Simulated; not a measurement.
# GaAs: what the fields show

The calculation's input:

```
crystal:
  lattice:
    - [0.0, 2.801690796, 2.801690796]
    - [2.801690796, 0.0, 2.801690796]
    - [2.801690796, 2.801690796, 0.0]
  atoms:
    - { symbol: Ga, position: [0.0, 0.0, 0.0] }
    - { symbol: As, position: [0.75, 0.75, 0.75] }
basis:
  ecutwfc: 420
kpoints:
  mp_grid: { grid: [12, 12, 12] }
hamiltonian:
  xc: lda
scf:
  occupations: { method: gaussian, width: 0.02 }
output:
  forces: true
  stress: true
  eigenvalues: true
  write_density: true
  write_potential: true
  elf: true
  volumetric_format: npy
relax:
  adjacent_minimum: "off"
  f_tol: 0.005
  max_steps: 80
  cell: { stress_tol: 0.05 }
```

Command:

```sh
dft run input.yaml --threads 4 --pin off --max-ram 8192MiB --backend cpu --events-out ev --progress --plain --runs-dir out
```

Below, planes, directions and counts refer to the conventional cell (a = 5.60 Å, b = 5.60 Å, c = 5.60 Å, α = 90.00°, β = 90.00°, γ = 90.00°).

The fields are those of the relaxed geometry.

Space group F-43m; a structure from a database of computed crystals, not necessarily the ambient phase.

The calculation used DFT LDA, scalar-relativistic, plane waves, PAW.

The density is the valence pseudo-density of a PAW calculation; it isn't the true density close to the nuclei.

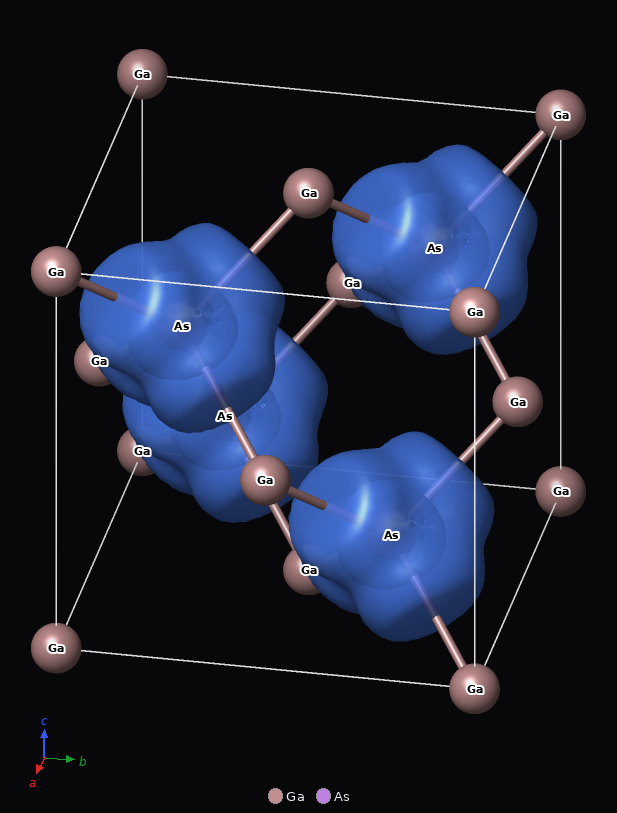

Figure 1. Isosurface of the electron localisation function at 0.6 (blue), seen at an oblique angle. Core shells and regions of very low density are left out. Sticks mark near contacts.

### What do the ELF domains correspond to?

At this value the surface marks out four regions on As in which the atom's valence shell and bonds are merged, counted in one cell of 8 atoms. Regions shared between cells count once. Along the contacts the grid gives the following. Ga–As (2.43 Å): the ELF peaks at about 0.75 between the atoms; localised, covalent bonding.

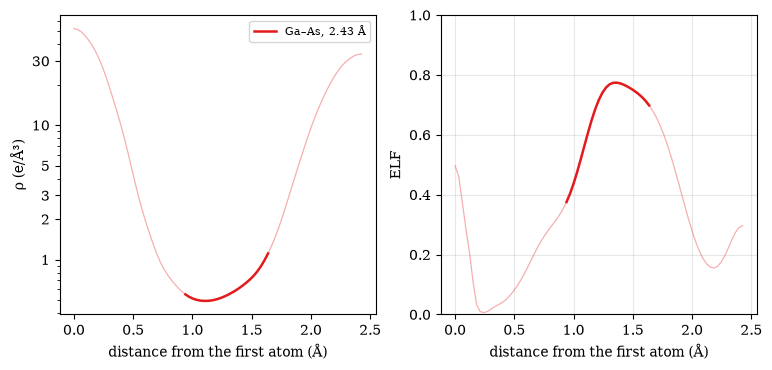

Figure 2. Valence pseudo-density and electron localisation function along straight lines between neighbouring atoms. Thin, pale parts lie inside the atomic spheres.

### What can be read from the curves?

Ga–As (2.43 Å): the density is about 0.51 e/Å³ at the midpoint; the ELF peaks at about 0.75 between the atoms, as expected for a shared electron pair.

### Metal or insulator at this level of theory?

It is gapped, with a Kohn–Sham gap of 0.49 eV on the k-point mesh, an upper bound to the gap of this method.

Run time: the LDA cell relaxation behind this (2 atoms in its input) took 3.4 s of wall time on 4 threads of Intel Xeon at 2.7 GHz, with a peak memory of 0.45 GiB. The host was shared, so the time is rough. The program was a development build.
